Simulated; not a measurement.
# Pb: band-structure calculation

The run: band-structure calculation of Pb (1 atom in the cell). Method and program: DFT PBE, scalar-relativistic, plane waves, PAW, no spin polarisation.

The structure was made by a generator, so it may or may not be a known phase. Figures and captions count atoms from 1; the log counts them from 0 in places.

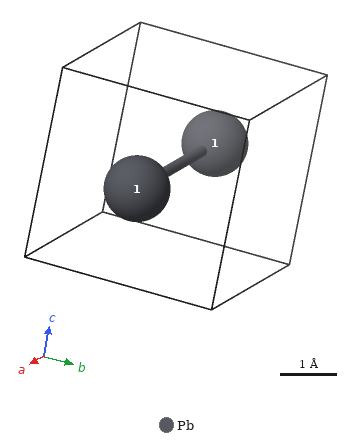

**Figure 1.** The structure as given in the input (ball-and-stick view of the reduced cell, seen slightly off an axis; atoms are numbered from 1 in the order of the input). An atom can appear more than once, as a periodic image. Near neighbours in the periodic cell (some may lie outside the picture): Pb has 12 Pb at 3.54 to 3.62 Å.

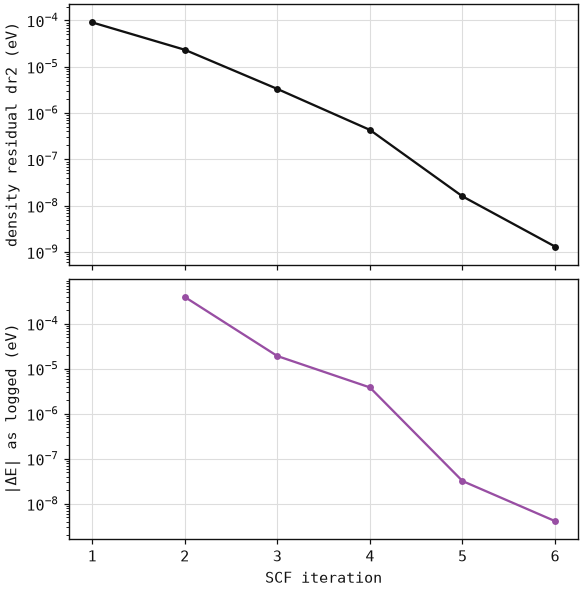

**Figure 2.** Convergence of the self-consistent field: density residual dr2 and size of the energy change against the SCF iteration. The residual falls at every step.

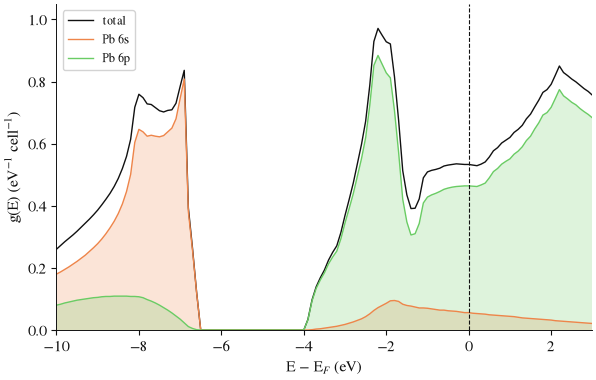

**Figure 3.** Density of states (projected on Löwdin-orthogonalised atomic shells), with energies from the Fermi level. There are states at the Fermi level: a metal at this level of theory.

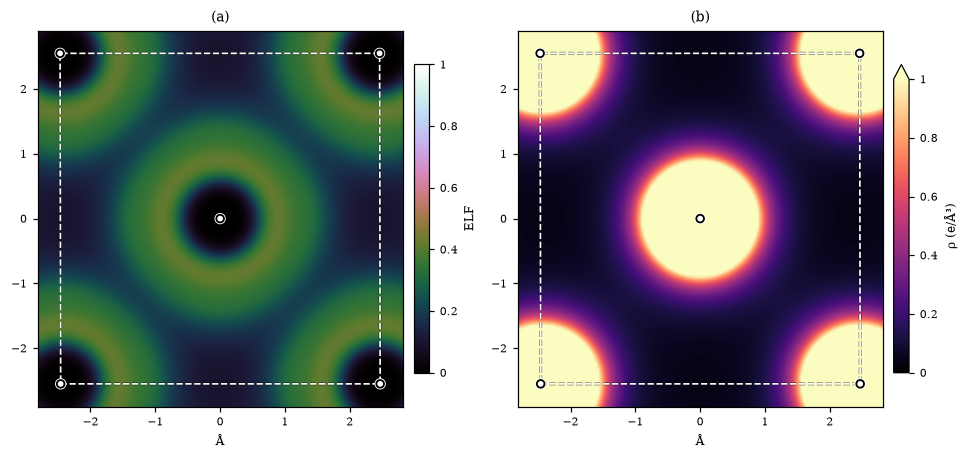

**Figure 4.** (a) ELF; (b) valence pseudo-density on the (110) plane of the conventional cell. Circles mark the nuclei in the plane (Pb). Atoms in the plane: Pb. Pb–Pb (3.54 Å): ρ is about 0.11 e/Å³ halfway; the ELF is about 0.20 at the midpoint (no shared electron pair). Away from the nuclei the density in this plane falls to 0.04 e/Å³ at its lowest. Core electrons are frozen (PAW), so the fields are smoothed inside the atomic spheres.

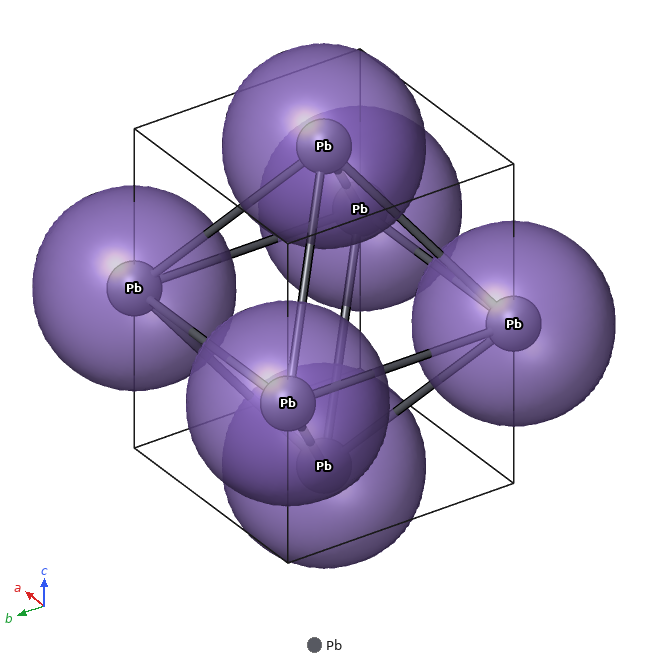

**Figure 5.** Isosurface of the valence charge density (pseudo) at 0.2 e/Å³ (purple), seen at an oblique angle. Sticks mark near contacts. The outline is the cell set on symmetry axes. At this value the density breaks into separate islands; it holds about 85 % of the electrons treated as valence (semicore included). It is pinched off along the Pb–Pb (3.54 Å) and Pb–Pb (3.59 Å) contacts. On the grid the lowest density along these lines, outside the cores, is 0.11 e/Å³ (Pb–Pb, 3.54 Å) and 0.11 e/Å³ (Pb–Pb, 3.59 Å).

These pictures come from the run below.

Input file
```yaml
crystal:
  lattice:
    - [3.0431623095, -1.8089234824, -0.1376749147]
    - [3.0431623095, 1.8089234824, -0.1376749147]
    - [-1.9785210088, 0.0, 2.9993626484]
  atoms:
    - { symbol: Pb, position: [0.5, 0.5, 0.5] }
basis:
  ecutwfc: 420
kpoints:
  mp_grid: { grid: [18, 18, 18] }
  band_path:
    path:
      - [[0.0, 0.0, 0.0], [-0.38469101, 0.38469101, 0.0]]
      - [[-0.61530899, -0.38469101, 0.0], [-0.5, -0.5, 0.0], [0.0, 0.0, 0.0], [-0.5, -0.5, 0.5], [-0.74955217, -0.25044783, 0.5]]
      - [[-0.25044783, 0.25044783, 0.5], [0.0, 0.0, 0.5], [0.0, 0.0, 0.0]]
      - [[-0.5, 0.0, 0.5], [0.0, 0.0, 0.0], [-0.5, 0.0, 0.0]]
    npoints: 14
hamiltonian:
  xc: pbe
scf:
  occupations: { method: gaussian, width: 0.1 }
  n_extra_bands: 6
output:
  forces: true
  stress: true
  eigenvalues: true
  populations: true
  dos: { projected: true, de: 0.02, nscf_kmesh: { grid: [22, 22, 22] } }
  bader: true
  write_density: true
  write_potential: true
  elf: true
  volumetric_format: npy
```

Launch command:
```bash
dft run input.yaml --threads 1 --pin off --max-ram 2560MiB --backend cpu --events-out ev --progress --plain --runs-dir out
```

What the program printed
```
scf.n_extra_bands = 6 over 7 filled bands (N_el = 14.0): the run solves 13 bands
Engine: dft, x86_64-unknown-linux-gnu
Pseudopotentials: kind: paw
Pseudopotential: Pb, paw, valence charge 14, recommended cutoff 420 eV (normal), Pb.paw
Functional definition: PBE
  parameter kappa = 0.804
  parameter beta = 0.06672455060314922
  exchange = pbe_x(kappa = kappa, mu = beta*pi^2/3)
  correlation = pbe_c(beta = beta)
Crystal: 1 atoms, lattice volume = 32.037 Å³
Basis set: ecut = 420 eV, 629 PW (Γ), exchange–correlation on 48×48×50 points (8 copies of the dense FFT grid, shifted against one another)
Bands: 13, of which v1, the nominal top of the filled ones, is band 7 counted from 1 (6 counted from 0)
Symmetry: 4 space group operations
Space group: C2/m (ITA 12), of the structure as read, at distance tolerance 3.2e-5 Å
k-points: 1550 of 5832
Non-local potential: Pb, projectors of the file, l = 0: 2, l = 1: 2, l = 2: 2, l = 3: 2
PAW form: soft (Blöchl's): semilocal exchange-correlation on the pseudo side does not see the compensation charge
PAW one-centre angular grid: Pb, 590 points (default); XC on 64 Gauss nodes
Initial density: superposition of atomic densities (neutral atoms: chi_scale 0, normalization atom), corrected by the library's trained network
Initial wavefunctions: pseudopotential atomic-orbital guess
Functional: x = pbe(κ = 0.804, μ = 0.2195149727645171), c = pbe(β = 0.06672455060314922)
SCF iter   1: F=—  HF=-11906.413441 eV  |F-HF|=—  |Δ(HF+E_count)|=         —  Δρ=6.32e-4  dr2=9.07e-5  ethr=1.77e-3  ⟨swp⟩=5.9  Hψ=129889  notcnv=0  defer=74
preconditioner: auto → none  [metal: Δε(μ)=0.003 eV  Ē_g=22.289 eV  σ=0.100 eV  W_gap=0.02  n_scr=8 (ndim 8)  ℏωp=24.5 eV  f_vac=0.000  D(μ)=0.74/eV (n_scr^D=0)  sad-step TF]
SCF iter   2: F=—  HF=-11906.413047 eV  |F-HF|=—  |Δ(HF+E_count)|=   3.94e-4  Δρ=3.75e-4  dr2=2.33e-5  ethr=6.48e-7  ⟨swp⟩=2.1  Hψ=42206  notcnv=0  defer=151
SCF iter   3: F=—  HF=-11906.413066 eV  |F-HF|=—  |Δ(HF+E_count)|=   1.92e-5  Δρ=1.19e-4  dr2=3.32e-6  ethr=1.67e-7  ⟨swp⟩=3.0  Hψ=28618  notcnv=0  defer=151
SCF iter   4: F=—  HF=-11906.413070 eV  |F-HF|=—  |Δ(HF+E_count)|=   3.85e-6  Δρ=3.23e-5  dr2=4.33e-7  ethr=2.37e-8  ⟨swp⟩=2.0  Hψ=20286  notcnv=0  defer=151
iter 5 did not close the SCF: its close was put off for the readings that it lacked (scf_convergence_deferred on its scf_iter line)
SCF iter   5: F=-11906.413070 eV  HF=-11906.413070 eV  |F-HF|=1.10e-8  |Δ(HF+E_count)|=   3.21e-8  Δρ=6.04e-6  dr2=1.59e-8  ethr=3.09e-9  ⟨swp⟩=2.5  Hψ=27082  notcnv=0  defer=151
SCF iter   6: F=-11906.413070 eV  HF=-11906.413070 eV  |F-HF|=1.41e-9  |Δ(HF+E_count)|=   4.13e-9  Δρ=1.58e-6  dr2=1.31e-9  ethr=1.14e-10  ⟨swp⟩=8.8  Hψ=127279  notcnv=0
SCF 1 converged in 6 iterations: F = -11906.413070 eV  dr2 = 1.31e-9
  greatest PAW one-centre occupation: 0.978 electrons in one spin orbital (limit 2), on the Pb atom at site 0 (counted from 0), in its partial waves of l = 2
NSCF: frozen V_eff on 130 k-points
NSCF: frozen V_eff on 2796 k-points
SCF converged after 6 iterations
Free energy (F): -11906.413070 eV
Harris-Foulkes:  -11906.413070 eV  (|F-HF|=1.41e-9)
Internal energy: -11906.409354 eV  (E = F + TS)
E sigma→0 (E₀):  -11906.411212 eV
Entropy (-TS):   -0.003716 eV (-3.716 meV/atom)
Fermi energy:    10.200818 eV
--- Per-component energies (eV) ---
  E_band       = -47.263234
  E_kinetic    = 288.318787
  E_local      = -1051.540298  (includes V_loc(G=0)·N_el)
  E_nonlocal   = 349.515038
  E_hartree    = 416.560863
  E_xc         = -220.553879
  E_vxc        = -132.179112  (∫ρ·V_xc dr)
  E_paw        = -10405.413408  (= ΣΔE_a)
  E_vpaw       = -334.498072  (= ΣTr[D̂ρ^β])
  E_aug_tail   = 0.000050  (compensation charges beyond the density's cutoff)
  E_ewald      = -1283.296506
  E_smearing   = -0.003716  (= −TS)
  E_closure    = 0.000000  (closes the sum)
  Σ components = -11906.413070   (vs F -11906.413070, Δ=0.00e0)
--- Forces (eV/Å), atoms counted from 1 ---
  atom   1  Pb     0.00000000     0.00000000     0.00000000
  max |Σ_I F_I| component: 2.52e-29 eV/Å
--- Stress (GPa, compression-positive) ---
        0.018033      -0.000000       0.001213
       -0.000000      -0.027501       0.000000
        0.001213       0.000000      -0.029333
  P = ⅓ Tr σ = -0.0129 GPa (-0.129 kbar)
--- Band table (eV; the first three rows and the last of 1550) ---
  k-point 0: bands = ["-6.8872", "-6.8819", "-6.8496", "-6.7710", "-6.7403", "-1.2160", "17.1168", "17.1192", "17.2557", "19.8967", "20.8233", "22.1653", "22.2874"]
  k-point 1: bands = ["-6.8832", "-6.8805", "-6.8471", "-6.7708", "-6.7411", "-1.1598", "16.4395", "17.0336", "17.1331", "19.6997", "21.2133", "22.2985", "22.4664"]
  k-point 2: bands = ["-6.8778", "-6.8732", "-6.8395", "-6.7688", "-6.7424", "-0.9910", "14.9386", "16.8104", "16.9584", "19.4030", "21.9075", "22.6305", "22.7741"]
  k-point 1549: bands = ["-6.8904", "-6.8792", "-6.8473", "-6.6453", "-6.6326", "2.1448", "6.2414", "15.1319", "15.6344", "19.0283", "19.3842", "20.7230", "21.3804"]
--- Löwdin populations: 1 site ---
  site symbol       q [e]
     0     Pb     13.9649
  spilling = 0.002509 (of n_electrons = 14.000000)
--- Bader charges: 1 site ---
  site symbol  charge [e]  shift [e]
     0     Pb      0.0000     0.0000
  estimated error of the sums over rays = 2.0e-5 e
```

File bader_charges.tsv
```
# site	symbol	x_ang	y_ang	z_ang	partial_charge_e	electrons	volume_ang3	relative_density_drop	shared_charge_e	partial_wave_shift_e
# quadrature_error_electrons = 2.0e-5
0	Pb	2.0539	0.0000	1.3620	0.00000	82.00000	32.04	-	0.00000	0.00000
```

File populations.tsv
```
# site	symbol	l	j	q
# orbitals = lowdin
# n_electrons = 14.000000
# spilling = 0.002509
0	Pb	0_6S	-	1.844899
0	Pb	1_6P	-	2.128746
0	Pb	2_5D	-	9.991229
```

Key numbers

```tsv
quantity	value
outcome	converged
space group (tolerance 0.01 Å)	Immm (71)
electrons treated	14
free energy	−11906.4131 eV
Fermi energy	10.201 eV
gap on the k-point mesh	none (metallic)
pressure	−0.01 GPa
largest force (length of the vector)	under 0.001 eV/Å
hardware	1 thread of Intel Xeon @ 2.50GHz (Skylake/Cascade Lake), 189 GiB of memory available, shared host
wall time	2.8 min
peak memory	1.1 GiB
```

Notes

Spin–orbit coupling is left out, which matters for Pb.
